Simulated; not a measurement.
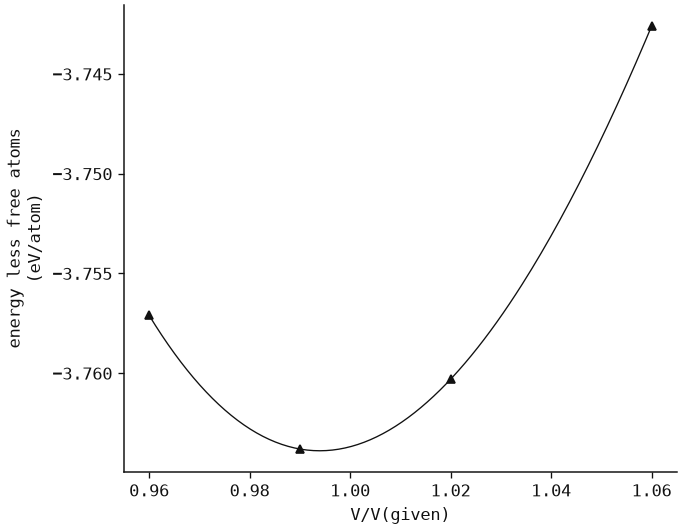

The plot gives the computed energy less free atoms against V/V(given) for Te, space group P3_121 (No. 152).

The given structure:
```
Te
1.0
     4.45800    0.00000    0.00000
    -2.22900    3.86070    0.00000
     0.00000    0.00000    5.92500
Te
3
Direct
  0.74500 0.00000 0.33333
  0.00000 0.74500 0.66667
  0.25500 0.25500 0.00000
```

How it was computed, with an electronic-structure code: periodic Kohn-Sham DFT of a crystal at fixed atoms, scaled to the stated factor times the given cell; pressure positive in compression, energy less spherical unpolarised free atoms. Level: LDA.

| setting | value |
| --- | --- |
| method | all-electron LAPW |
| relativity | scalar |
| k mesh | 9×9×6 |
| occupations | Fermi–Dirac |
| smearing width | 0.08 eV |
| basis error target | 0.5 (meV/atom) |
| nucleus | Gaussian |

V(given) is 33.99 Å³/atom.

From this curve and the settings, what does the calculation give for the pressure at the same points?

The pressure falls from 1.941 GPa at V/V(given) 0.96 to −2.849 GPa at 1.06, and changes sign near 0.99.

```csv
V/V(given),pressure (GPa)
0.96,1.941
0.99,0.211
1.02,-1.250
1.06,-2.849
```

Caveats: no spin-orbit coupling on heavy atoms; small gap, it may come from the mesh; shape and atomic fractions are frozen while scaling, which makes layered, chain and framework solids too stiff.

Cost: 4 timed runs behind this (inputs of 3 atoms) took 69 to 82 s of wall time each, on one thread of Intel Xeon Platinum 8488C (Sapphire Rapids). Launch command: `dft run input.yaml --threads 1 --pin off --max-ram 4096MiB --backend cpu --events-out ev --progress --plain --runs-dir out`. The hosts were shared with other jobs. The program was a development build.
